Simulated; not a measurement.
# Formation energy of C_O in BaO

C on an O site (C_O) in BaO (Fm3̄m), in a supercell of 54 atoms. The total energies were computed with r²SCAN. Formation energies are given with chemical potentials of the pure elements. For O that is the O-rich limit. Other conditions shift all charge states alike, by an amount that depends on the compounds of C too. The solid line is the lowest formation energy, dotted lines continue each charge state, and the slope is the charge.

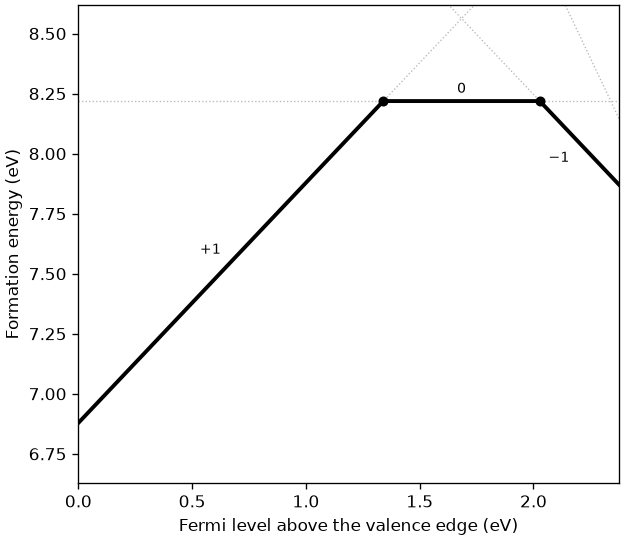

From the valence edge to the conduction edge the lowest charge state goes +1 → 0 → −1. The transition levels are ε(+1/0) = 1.34 eV and ε(0/−1) = 2.03 eV, counted from the valence edge.

```
charge state  formation energy at the valence edge (eV)  at the conduction edge (eV)
          +1                                       6.88                         9.25
           0                                       8.22                         8.22
          −1                                      10.25                         7.87
          −2                                      12.90                         8.15
```

Charge states from +1 to −2 were run. The corrections for finite cell size reach 0.11 eV. The gap is 2.38 eV in r²SCAN, as a rule still less than the measured one. C is taken from the pure element. If one of its compounds is more stable under these conditions, the defect costs more, by the same amount in every charge state.

Wall times in the study that this comes from, which may hold more runs than are used here, all on 4 threads of Arm Neoverse V1, shared host:

| run | level | formula | atoms | charge | k-mesh | cutoff | runs | wall time |
| --- | --- | --- | --- | --- | --- | --- | --- | --- |
| relaxation of atoms | r2SCAN | Ba27CO26 | 54 | -2 to 0 | 1×1×1 | 500 eV | 2 | 3.5 to 7.2 min each |
| relaxation of atoms | r2SCAN, spin-polarised | Ba27CO26 | 54 | -2 to +1 | 1×1×1 | 500 eV | 5 | 5.6 to 16 min each |
| SCF and bands | r2SCAN | BaO | 2 | 0 | 3×3×3 to 6×6×6 | 500 eV | 2 | 1.7 to 2.1 s each |
| SCF, from a saved state | r2SCAN | Ba27CO26 | 54 | -2 to 0 | 2×2×2 | 500 eV | 7 | 3.1 to 4.7 min each |
| SCF and fields at the nuclei, from a saved state | r2SCAN, spin-polarised | Ba27CO26 | 54 | -2 to +1 | 2×2×2 | 500 eV | 5 | 6.2 to 7.6 min each |
| place-levels (post-processing) | r2SCAN | Ba27CO26 | 54 | 0 | – | – | 1 | 0.84 s |

Each time is that of one step. Some steps read the files of earlier runs, which need not all be listed here.
